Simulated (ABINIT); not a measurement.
# Selenium (P3_121, 3 atoms a cell): a self-consistent loop beyond G0W0, cycle by cycle

How far does self-consistency move the gap of Selenium (P3_121, 3 atoms a cell)?

Calculated with ABINIT 10.8.3; PBE and many-body steps on it, plane waves.

**The experiments to reproduce.**

- Gap 1.68 eV: quasiparticle gap from dI/dV; STS; 78 K; film (ultrathin trigonal Se film on Te film) (“Selenium / Tellurium Two-Dimensional Structures: from Isovalent Se Dopants in Te to Atomically Thin Se Films”, 2023, arxiv:2307.02723).

- Gap 1.95 ± 0.04 eV: optical gap from Tauc plot, consistent with EQE derivative; UV-vis absorption; film (evaporated film annealed at 200 C for 2 min) (“Ultrathin high band gap solar cells with improved efficiencies from the world’s oldest photovoltaic material”, 2017, pmc:5613033).

Report form: the programs' logs are mostly left out.

### Step 1. The structure

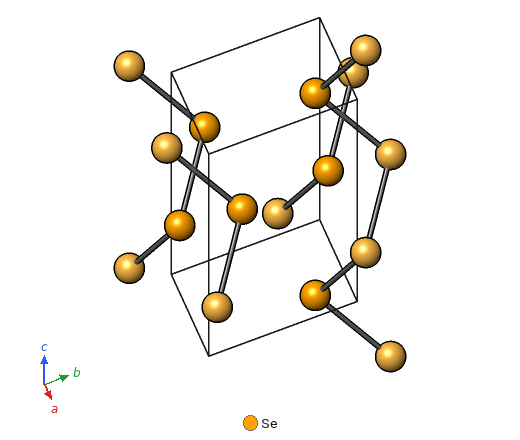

The cell as given, from a free direction (selenium orange). Some periodic images of atoms are drawn too.

Structure file:

```cif
data_structure
_symmetry_space_group_name_H-M 'P 1'
_symmetry_Int_Tables_number 1
_cell_length_a 4.3662
_cell_length_b 4.3662
_cell_length_c 4.9536
_cell_angle_alpha 90.000
_cell_angle_beta 90.000
_cell_angle_gamma 120.000
_cell_volume 81.78
loop_
_atom_site_label
_atom_site_type_symbol
_atom_site_fract_x
_atom_site_fract_y
_atom_site_fract_z
_atom_site_occupancy
Se1 Se 0.22540 0.00000 0.33333 1
Se2 Se 0.00000 0.22540 0.66667 1
Se3 Se 0.77460 0.77460 0.00000 1
```

The cell and positions come from the Crystallography Open Database and are kept as given unless a step says otherwise.

### Step 2. Empty states on the mesh, 3×3×2 mesh, 105 bands

This step: ABINIT 10.8.3; DFT, PBE, plane waves, norm-conserving pseudopotentials.

The sums over transitions need many empty states on a uniform mesh; this step solves for them.

The input, run.abi:

```
acell 3*1.0 Angstrom
rprim 
  4.366199999998 0.000000000000 0.000000000000
  -2.183099999999 3.781240118002 0.000000000000
  0.000000000000 0.000000000000 4.953600000000
ntypat 1
znucl 34
natom 3
typat 1 1 1
xred 
  0.225400000000 0.000000000000 0.333333333333
  0.000000000000 0.225400000000 0.666666666667
  0.774600000000 0.774600000000 0.000000000000
pp_dirpath "pseudos"
pseudos "Se.upf"
ecut 48
ngkpt 3 3 2
nshiftk 1
shiftk 0 0 0
kptopt 1
chksymbreak 0
iscf -2
irdden 1
istwfk *1
nband 105
nbdbuf 8
tolwfr 1e-09
nstep 60
prtvol 0
indata_prefix "in"
outdata_prefix "out"
tmpdata_prefix "tmp"
```

Command:

```sh
$ OMP_NUM_THREADS=1 mpirun -n 4 abinit run.abi > log
```

It took 46 s on 4 MPI ranks of Arm Neoverse V1, shared host; peak memory 0.41 GiB.

This step gave:

| Item | Value |
| --- | --- |
| gap | 1.265 eV |
| k of the valence top | 0.3333, 0.3333, 0.5 |
| k of the conduction bottom | 0.3333, 0.3333, 0.5 |
| least direct gap | 1.265 eV |
| k points computed | 6 |
| lowest point of the top converged band, above the valence top | 39.71 eV |

On this mesh the gap is 1.265 eV.

The density comes from a self-consistent run that is not shown.

### Step 3. Screening, 3×3×2 mesh, 97 bands, screening to 108.8 eV

The RPA dielectric matrix is built and inverted for each q.

This step: RPA screening on PBE, plane waves, norm-conserving pseudopotentials.

run.abi, as its differences from that of step 2:

```diff
@@ -21,10 +21,11 @@
 chksymbreak 0
-iscf -2
-irdden 1
 istwfk *1
-nband 105
-nbdbuf 8
-tolwfr 1e-09
-nstep 60
-prtvol 0
+occopt 1
+irdwfk 1
+optdriver 3
+nband 97
+ecuteps 4
+inclvkb 2
+awtr 1
+symchi 1
 indata_prefix "in"
```

It took 48 s on 4 MPI ranks; peak memory 1.6 GiB.

Numbers from this step:

```
ε∞ with local fields, on this mesh, along the program's q direction : 15.65
the same without local fields                                       : 17.81
plasma frequency                                                    : 34.84 eV
plane waves in the screening matrix                                 : 225
```

Local fields lower ε∞ by 12 %. On a Γ-centred mesh this coarse the value itself is usually too large, while a short band sum pulls it down.

### Step 4. G0W0

The self-energy is evaluated for the states that the input lists, and the levels follow from it, in one-shot runs by the linearised quasiparticle equation.

This step: G0W0 on PBE, plane waves, norm-conserving pseudopotentials.

run.abi, as its differences from that of step 3:

```diff
@@ -24,8 +24,17 @@
 irdwfk 1
-optdriver 3
+optdriver 4
 nband 97
+gwcalctyp 0
+ecutsigx 48
+symsigma 1
+nkptgw 2
+kptgw 
+  0.3333333333 0.3333333333 0.5000000000
+  0.0000000000 0.0000000000 0.0000000000
+bdgw 
+  35 39
+  34 38
 ecuteps 4
-inclvkb 2
-awtr 1
-symchi 1
+irdscr 1
+ppmodel 1
 indata_prefix "in"
```

The job ended after 8.8 s (4 MPI ranks; peak memory 1.1 GiB; 35 s of CPU time).

This step gave:

* G0W0 gap on the points computed: 1.916 eV
* starting gap on the mesh: 1.265 eV
* k of the valence top: 0.3333, 0.3333, 0.5
* k of the conduction bottom: 0.3333, 0.3333, 0.5
* Z at the valence top: 0.783
* Z at the conduction bottom: 0.787
* least direct G0W0 gap on the computed points: 1.916 eV

The gap on the mesh goes from 1.27 eV to 1.92 eV, a correction of +0.65 eV.

### Step 5. Self-consistent COHSEX, cycle 1

This step: self-consistent COHSEX on PBE, plane waves, norm-conserving pseudopotentials.

run.abi, as its differences from that of step 4:

```diff
@@ -26,15 +26,23 @@
 nband 97
-gwcalctyp 0
+gwcalctyp 27
 ecutsigx 48
-symsigma 1
-nkptgw 2
+symsigma 0
+nkptgw 6
 kptgw 
+  0.0000000000 0.0000000000 0.0000000000
+  0.3333333333 0.0000000000 0.0000000000
+  0.3333333333 0.3333333333 0.0000000000
+  0.0000000000 0.0000000000 0.5000000000
+  0.3333333333 0.0000000000 0.5000000000
   0.3333333333 0.3333333333 0.5000000000
-  0.0000000000 0.0000000000 0.0000000000
 bdgw 
-  35 39
-  34 38
+  31 53
+  31 53
+  31 53
+  31 53
+  31 53
+  31 53
 ecuteps 4
 irdscr 1
-ppmodel 1
+rhoqpmix 0.3
 indata_prefix "in"
```

Elapsed: 77 s, on 4 MPI ranks; peak memory 2.5 GiB; 5.1 min of CPU time.

Numbers from this step:

| Property | Result |
| --- | --- |
| quasiparticle gap on the mesh | 2.202 eV |
| gap of the density functional on the mesh | 1.265 eV |
| k of the valence top | 0.3333, 0.3333, 0.5 |
| k of the conduction bottom | 0.3333, 0.3333, 0.5 |
| Z at the valence top | 1 |
| Z at the conduction bottom | 1 |
| least direct quasiparticle gap on the computed points | 2.202 eV |

Against G0W0 in ABINIT (3×3×2 mesh, 97 bands, screening to 108.8 eV, Godby-Needs plasmon pole), the gap moves by +0.286 eV.

### Step 6. Screening, 3×3×2 mesh, 97 bands, screening to 108.8 eV

This step: RPA screening on PBE, plane waves, norm-conserving pseudopotentials.

The input, run.abi:

```
acell 3*1.0 Angstrom
rprim 
  4.366199999998 0.000000000000 0.000000000000
  -2.183099999999 3.781240118002 0.000000000000
  0.000000000000 0.000000000000 4.953600000000
ntypat 1
znucl 34
natom 3
typat 1 1 1
xred 
  0.225400000000 0.000000000000 0.333333333333
  0.000000000000 0.225400000000 0.666666666667
  0.774600000000 0.774600000000 0.000000000000
pp_dirpath "pseudos"
pseudos "Se.upf"
ecut 48
ngkpt 3 3 2
nshiftk 1
shiftk 0 0 0
kptopt 1
chksymbreak 0
istwfk *1
occopt 1
irdwfk 1
optdriver 3
nband 97
ecuteps 4
inclvkb 2
awtr 1
symchi 1
gwcalctyp 27
nfreqre 1
nfreqim 0
mbpt_sciss 1.080 eV
nqptdm 1
qptdm 
  0 0 0
indata_prefix "in"
outdata_prefix "out"
tmpdata_prefix "tmp"
```

The job ended after 18 s (4 MPI ranks; peak memory 1.6 GiB; 73 s of CPU time).

Numbers from this step:

| Property | Result |
| --- | --- |
| ε∞ with local fields, on this mesh, along the program's q direction | 11.28 |
| the same without local fields | 12.72 |
| plasma frequency | 34.84 eV |
| plane waves in the screening matrix | 225 |

This screening uses the functional's bands under a rigid shift, the mean opening of the cycle before.

### Step 7. Screening, 3×3×2 mesh, 97 bands, screening to 108.8 eV

This step: RPA screening on PBE from quasiparticle energies and orbitals, plane waves, norm-conserving pseudopotentials.

run.abi, as its differences from that of step 6:

```diff
@@ -33,6 +33,10 @@
 nfreqim 0
-mbpt_sciss 1.080 eV
-nqptdm 1
+irdqps 1
+nqptdm 5
 qptdm 
-  0 0 0
+  0.3333333333 0.0000000000 0.0000000000
+  0.3333333333 0.3333333333 0.0000000000
+  0.0000000000 0.0000000000 0.5000000000
+  0.3333333333 0.0000000000 0.5000000000
+  0.3333333333 0.3333333333 0.5000000000
 indata_prefix "in"
```

The input, mrgscr.stdin:

```
2
merged
q0_SCR
out_SCR
1
```

Command:

```sh
$ OMP_NUM_THREADS=1 mpirun -n 4 abinit run.abi > log; mrgscr < mrgscr.stdin
```

Wall time 30 s (4 MPI ranks); peak memory 1.5 GiB; 2 min of CPU time.

Numbers from this step:

| Quantity | Value |
| --- | --- |
| plasma frequency | 34.84 eV |
| plane waves in the screening matrix | 225 |

This screening reads the quasiparticle levels of the cycle before.

### Step 8. Self-consistent COHSEX, cycle 2

The corrected levels of the last cycle go back in.

This step: self-consistent COHSEX on PBE, plane waves, norm-conserving pseudopotentials.

run.abi, as its differences from that of step 7:

```diff
@@ -24,14 +24,10 @@
 irdwfk 1
-optdriver 3
+optdriver 4
 nband 97
-ecuteps 4
-inclvkb 2
-awtr 1
-symchi 1
 gwcalctyp 27
-nfreqre 1
-nfreqim 0
-irdqps 1
-nqptdm 5
-qptdm 
+ecutsigx 48
+symsigma 0
+nkptgw 6
+kptgw 
+  0.0000000000 0.0000000000 0.0000000000
   0.3333333333 0.0000000000 0.0000000000
@@ -41,2 +37,13 @@
   0.3333333333 0.3333333333 0.5000000000
+bdgw 
+  31 53
+  31 53
+  31 53
+  31 53
+  31 53
+  31 53
+ecuteps 4
+irdscr 1
+irdqps 1
+rhoqpmix 0.3
 indata_prefix "in"
```

Command:

```sh
$ OMP_NUM_THREADS=1 mpirun -n 4 abinit run.abi > log
```

Run time: 76 s. Hardware: 4 MPI ranks; peak memory 2.5 GiB.

Numbers from this step:

| Property | Result |
| --- | --- |
| quasiparticle gap on the mesh | 2.489 eV |
| gap of the density functional on the mesh | 1.265 eV |
| k of the valence top | 0.3333, 0.3333, 0.5 |
| k of the conduction bottom | 0.3333, 0.3333, 0.5 |
| least direct quasiparticle gap on the computed points | 2.489 eV |

Against the cycle before, the gap moves by +0.287 eV.

### Step 9. Screening, 3×3×2 mesh, 97 bands, screening to 108.8 eV

This step: RPA screening on PBE, plane waves, norm-conserving pseudopotentials.

The input, run.abi:

```
acell 3*1.0 Angstrom
rprim 
  4.366199999998 0.000000000000 0.000000000000
  -2.183099999999 3.781240118002 0.000000000000
  0.000000000000 0.000000000000 4.953600000000
ntypat 1
znucl 34
natom 3
typat 1 1 1
xred 
  0.225400000000 0.000000000000 0.333333333333
  0.000000000000 0.225400000000 0.666666666667
  0.774600000000 0.774600000000 0.000000000000
pp_dirpath "pseudos"
pseudos "Se.upf"
ecut 48
ngkpt 3 3 2
nshiftk 1
shiftk 0 0 0
kptopt 1
chksymbreak 0
istwfk *1
occopt 1
irdwfk 1
optdriver 3
nband 97
ecuteps 4
inclvkb 2
awtr 1
symchi 1
gwcalctyp 27
nfreqre 1
nfreqim 0
mbpt_sciss 1.377 eV
nqptdm 1
qptdm 
  0 0 0
indata_prefix "in"
outdata_prefix "out"
tmpdata_prefix "tmp"
```

It took 18 s on 4 MPI ranks; peak memory 1.6 GiB; 73 s of CPU time.

This step gave:

```
ε∞ with local fields, on this mesh, along the program's q direction : 10.56
the same without local fields                                       : 11.88
plasma frequency                                                    : 34.84 eV
plane waves in the screening matrix                                 : 225
```

This screening uses the functional's bands under a rigid shift, the mean opening of the cycle before.

### Step 10. Screening, 3×3×2 mesh, 97 bands, screening to 108.8 eV

This step: RPA screening on PBE from quasiparticle energies and orbitals, plane waves, norm-conserving pseudopotentials.

run.abi, as its differences from that of step 9:

```diff
@@ -33,6 +33,10 @@
 nfreqim 0
-mbpt_sciss 1.377 eV
-nqptdm 1
+irdqps 1
+nqptdm 5
 qptdm 
-  0 0 0
+  0.3333333333 0.0000000000 0.0000000000
+  0.3333333333 0.3333333333 0.0000000000
+  0.0000000000 0.0000000000 0.5000000000
+  0.3333333333 0.0000000000 0.5000000000
+  0.3333333333 0.3333333333 0.5000000000
 indata_prefix "in"
```

mrgscr.stdin is that of step 7.

Command:

```sh
$ OMP_NUM_THREADS=1 mpirun -n 4 abinit run.abi > log; mrgscr < mrgscr.stdin
```

It took 31 s on 4 MPI ranks; peak memory 1.5 GiB; 2 min of CPU time.

Numbers from this step:

```
plasma frequency                    : 34.84 eV
plane waves in the screening matrix : 225
```

This screening reads the quasiparticle levels of the cycle before.

### Step 11. Self-consistent COHSEX, cycle 3

This step: self-consistent COHSEX on PBE, plane waves, norm-conserving pseudopotentials.

run.abi, as its differences from that of step 10:

```diff
@@ -24,14 +24,10 @@
 irdwfk 1
-optdriver 3
+optdriver 4
 nband 97
-ecuteps 4
-inclvkb 2
-awtr 1
-symchi 1
 gwcalctyp 27
-nfreqre 1
-nfreqim 0
-irdqps 1
-nqptdm 5
-qptdm 
+ecutsigx 48
+symsigma 0
+nkptgw 6
+kptgw 
+  0.0000000000 0.0000000000 0.0000000000
   0.3333333333 0.0000000000 0.0000000000
@@ -41,2 +37,13 @@
   0.3333333333 0.3333333333 0.5000000000
+bdgw 
+  31 53
+  31 53
+  31 53
+  31 53
+  31 53
+  31 53
+ecuteps 4
+irdscr 1
+irdqps 1
+rhoqpmix 0.3
 indata_prefix "in"
```

Command:

```sh
$ OMP_NUM_THREADS=1 mpirun -n 4 abinit run.abi > log
```

Run time: 76 s. Hardware: 4 MPI ranks; peak memory 2.5 GiB; 5.1 min of CPU time.

This step gave:

```yaml
quasiparticle_gap_on_the_mesh: 2.574 eV
gap_of_the_density_functional_on_the_mesh: 1.265 eV
k_of_the_valence_top: 0.3333, 0.3333, 0.5
k_of_the_conduction_bottom: 0.3333, 0.3333, 0.5
least_direct_quasiparticle_gap_on_the_computed_points: 2.574 eV
```

Against the cycle before, the gap moves by +0.085 eV.

### Step 12. Screening, 3×3×2 mesh, 97 bands, screening to 108.8 eV

This step: RPA screening on PBE, plane waves, norm-conserving pseudopotentials.

The input, run.abi:

```
acell 3*1.0 Angstrom
rprim 
  4.366199999998 0.000000000000 0.000000000000
  -2.183099999999 3.781240118002 0.000000000000
  0.000000000000 0.000000000000 4.953600000000
ntypat 1
znucl 34
natom 3
typat 1 1 1
xred 
  0.225400000000 0.000000000000 0.333333333333
  0.000000000000 0.225400000000 0.666666666667
  0.774600000000 0.774600000000 0.000000000000
pp_dirpath "pseudos"
pseudos "Se.upf"
ecut 48
ngkpt 3 3 2
nshiftk 1
shiftk 0 0 0
kptopt 1
chksymbreak 0
istwfk *1
occopt 1
irdwfk 1
optdriver 3
nband 97
ecuteps 4
inclvkb 2
awtr 1
symchi 1
gwcalctyp 27
nfreqre 1
nfreqim 0
mbpt_sciss 1.464 eV
nqptdm 1
qptdm 
  0 0 0
indata_prefix "in"
outdata_prefix "out"
tmpdata_prefix "tmp"
```

Elapsed: 18 s, on 4 MPI ranks; peak memory 1.6 GiB; 73 s of CPU time.

Numbers from this step:

```
ε∞ with local fields, on this mesh, along the program's q direction : 10.37
the same without local fields                                       : 11.66
plasma frequency                                                    : 34.84 eV
plane waves in the screening matrix                                 : 225
```

This screening uses the functional's bands under a rigid shift, the mean opening of the cycle before.

### Step 13. Screening, 3×3×2 mesh, 97 bands, screening to 108.8 eV

This step: RPA screening on PBE from quasiparticle energies and orbitals, plane waves, norm-conserving pseudopotentials.

run.abi, as its differences from that of step 12:

```diff
@@ -33,6 +33,10 @@
 nfreqim 0
-mbpt_sciss 1.464 eV
-nqptdm 1
+irdqps 1
+nqptdm 5
 qptdm 
-  0 0 0
+  0.3333333333 0.0000000000 0.0000000000
+  0.3333333333 0.3333333333 0.0000000000
+  0.0000000000 0.0000000000 0.5000000000
+  0.3333333333 0.0000000000 0.5000000000
+  0.3333333333 0.3333333333 0.5000000000
 indata_prefix "in"
```

mrgscr.stdin is that of step 10.

Command:

```sh
$ OMP_NUM_THREADS=1 mpirun -n 4 abinit run.abi > log; mrgscr < mrgscr.stdin
```

The job ended after 31 s (4 MPI ranks; peak memory 1.5 GiB).

This step gave:

| Quantity | Value |
| --- | --- |
| plasma frequency | 34.84 eV |
| plane waves in the screening matrix | 225 |

This screening reads the quasiparticle levels of the cycle before.

### Step 14. Self-consistent COHSEX, cycle 4

This step: self-consistent COHSEX on PBE, plane waves, norm-conserving pseudopotentials.

run.abi, as its differences from that of step 13:

```diff
@@ -24,14 +24,10 @@
 irdwfk 1
-optdriver 3
+optdriver 4
 nband 97
-ecuteps 4
-inclvkb 2
-awtr 1
-symchi 1
 gwcalctyp 27
-nfreqre 1
-nfreqim 0
-irdqps 1
-nqptdm 5
-qptdm 
+ecutsigx 48
+symsigma 0
+nkptgw 6
+kptgw 
+  0.0000000000 0.0000000000 0.0000000000
   0.3333333333 0.0000000000 0.0000000000
@@ -41,2 +37,13 @@
   0.3333333333 0.3333333333 0.5000000000
+bdgw 
+  31 53
+  31 53
+  31 53
+  31 53
+  31 53
+  31 53
+ecuteps 4
+irdscr 1
+irdqps 1
+rhoqpmix 0.3
 indata_prefix "in"
```

Command:

```sh
$ OMP_NUM_THREADS=1 mpirun -n 4 abinit run.abi > log
```

It took 77 s on 4 MPI ranks; peak memory 2.5 GiB; 5.1 min of CPU time.

Numbers from this step:

```yaml
quasiparticle_gap_on_the_mesh: 2.596 eV
gap_of_the_density_functional_on_the_mesh: 1.265 eV
k_of_the_valence_top: 0.3333, 0.3333, 0.5
k_of_the_conduction_bottom: 0.3333, 0.3333, 0.5
least_direct_quasiparticle_gap_on_the_computed_points: 2.596 eV
```

Against the cycle before, the gap moves by +0.022 eV.

(Continued in part 2 of 2.)

[Paths, hosts, dates, memory and timing lines, banners, echoed tables and standing remarks are left out of the program output.]

[Logs are printed without paths, hosts, clocks, repeated set-up lines and the standing remarks that a program may print on its own settings, such as how far it seeks lower states.]

[Runs of the session that timed out or met a known fault of the program may be left out.]

[Hosts, paths, dates, database ids (printed as entryN), source tags and the programs' standing remarks are cut or masked in the printed files.]

[G0W0 gaps are taken among the corrected bands and points alone; a level outside them can change the order at an edge.]

[Where the unnamed code stands beside ABINIT at settings called matched, ABINIT's density can come from a denser mesh and the files from another edition; pairs whose starting gaps differed by over 0.03 eV were left out, so agreement reads better than it is.]
